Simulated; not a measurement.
# CH4FNO2W (charge +3): single-point calculation

- system: CH4FNO2W, charge +3, multiplicity 2
- method: UKS SVWN5/def2-TZVPD

Some settings of this run were made unusual or wrong on purpose. The geometry comes from this level: PBE0-D4/def2-TZVP. Figures and captions count atoms from 1; the log counts them from 0 in places.

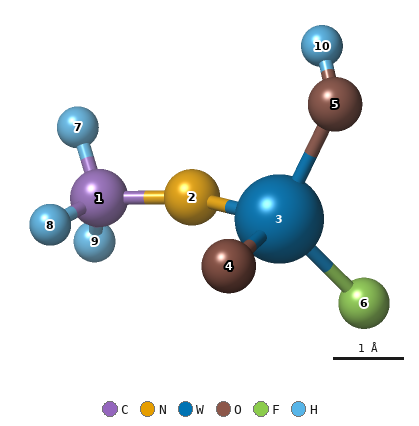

Fig. 1: The structure (ball-and-stick view, seen at a tilt; atoms are numbered from 1 in the order of the input). Sticks mark near contacts. Bond lengths as drawn: C–H 1.09 to 1.10 Å, C–N 1.42 Å, F–W 1.87 Å, H–O 0.96 Å, N–W 1.74 Å and O–W 1.71 to 1.89 Å.

**Input**
```yaml
crystal:
  periodic: [false, false, false]
  atoms:
    - {symbol: C, position_ang: [-0.112528, -1.450823, 1.031380]}
    - {symbol: N, position_ang: [0.016695, -0.153256, 0.470224]}
    - {symbol: W, position_ang: [-0.337515, 1.117076, -0.666467]}
    - {symbol: O, position_ang: [-1.450232, 0.509748, -1.807241]}
    - {symbol: O, position_ang: [1.262624, 1.581674, -1.552840]}
    - {symbol: F, position_ang: [-1.087050, 2.552231, 0.276085]}
    - {symbol: H, position_ang: [0.865618, -1.939761, 1.079334]}
    - {symbol: H, position_ang: [-0.787718, -2.079002, 0.440332]}
    - {symbol: H, position_ang: [-0.500412, -1.382775, 2.052375]}
    - {symbol: H, position_ang: [2.130518, 1.244888, -1.323182]}
basis:
  gaussian: {orbitals: def2-TZVPD}
total_charge: 3
magnetization: {spin_polarized: true, initial_magnetization: 1}
hamiltonian: {xc: {name: SVWN5}}
output: {forces: true}
```

Run on 4 threads of Intel Xeon, 15 GiB of memory available, shared host.

Launch command:
```bash
dft run in.yaml --threads 4 --pin off --events-out ev --progress --plain --max-ram 11315MiB
```

**The program's output**
```
Functional definition: SVWN5
  name "SVWN5"
  cite "Dirac, Proc. Camb. Phil. Soc. 26, 376 (1930) doi:10.1017/S0305004100016108"
  cite "Slater, Phys. Rev. 81, 385 (1951) doi:10.1103/PhysRev.81.385"
  cite "Vosko, Wilk & Nusair, Can. J. Phys. 58, 1200 (1980) doi:10.1139/p80-159"
  exchange = slater_x
  correlation = vwn5_c
1468 factors; their error is unknown
mean field evaluation 1: about -11051.6034 eV, gradient 1.4e2 eV
mean field evaluation 2: about -10191.5863 eV, gradient 3.4e2 eV
mean field evaluation 4: about -11045.0158 eV, gradient 1.1e2 eV
mean field evaluation 8: about -11115.2985 eV, gradient 2.6e1 eV
mean field evaluation 16: about -11118.7462 eV, gradient 2.1e0 eV
mean field evaluation 32: about -11118.7706 eV, gradient 2.6e-6 eV
mean field evaluation 64: about -11115.7922 eV, gradient 2.2e1 eV
mean field evaluation 96: about -11118.6503 eV, gradient 8.6e-1 eV
mean field evaluation 128: about -11118.2531 eV, gradient 3.3e0 eV
mean field evaluation 160: about -11118.5969 eV, gradient 6.0e0 eV
mean field -11118.77518407 eV, -408.6074514380 hartree, gradient 2.3e-6 eV, S^2 1.579208; 12 other end points of the search recorded, 0 dependent functions left out
the calculation of the forces begins
reference -11118.77524319 eV, -408.6074536109 hartree; 27, 26 occupied and 246, 247 virtual orbitals, 1468 factors
Total energy: -11118.77524319 eV, -408.6074536109 hartree
Atom 0 at    -0.112528    -1.450823     1.031380 Å, force     0.960489     5.551816    -2.330754 eV/Å
Atom 1 at     0.016695    -0.153256     0.470224 Å, force    -0.049609    -9.658879     5.407707 eV/Å
Atom 2 at    -0.337515     1.117076    -0.666467 Å, force    -0.936126     9.720472    -2.879761 eV/Å
Atom 3 at    -1.450232     0.509748    -1.807241 Å, force    -0.567660    -0.700990    -0.694353 eV/Å
Atom 4 at     1.262624     1.581674    -1.552840 Å, force    -3.205410     0.034365     0.186432 eV/Å
Atom 5 at    -1.087050     2.552231     0.276085 Å, force     0.993291    -2.213952    -1.325272 eV/Å
Atom 6 at     0.865618    -1.939761     1.079334 Å, force     1.852694    -1.084834     0.407834 eV/Å
Atom 7 at    -0.787718    -2.079002     0.440332 Å, force    -1.288839    -1.123677    -0.999767 eV/Å
Atom 8 at    -0.500412    -1.382775     2.052375 Å, force    -0.692366    -0.079953     2.241169 eV/Å
Atom 9 at     2.130518     1.244888    -1.323182 Å, force     2.933535    -0.444368    -0.013234 eV/Å
Dipole moment:     0.985418    -2.245588     1.197271 e Å
```

**What the run reported**

| quantity | value |
| --- | --- |
| outcome | converged |
| total energy | −11118.7752 eV |
| ⟨S²⟩ | 1.579 |
| SCF solution under orbital rotations | stable |
| largest force (length of the vector) | 11.070 eV/Å |
| wall time | 20 s (CPU time 66 s) |
| peak memory | 1.1 GiB |

A setting was made wrong on purpose: charge. The run converged all the same; its numbers are those of the faulty input and shouldn't be used. ⟨S²⟩ is 1.58 against 0.75 for a pure state: the solution is spin-contaminated.
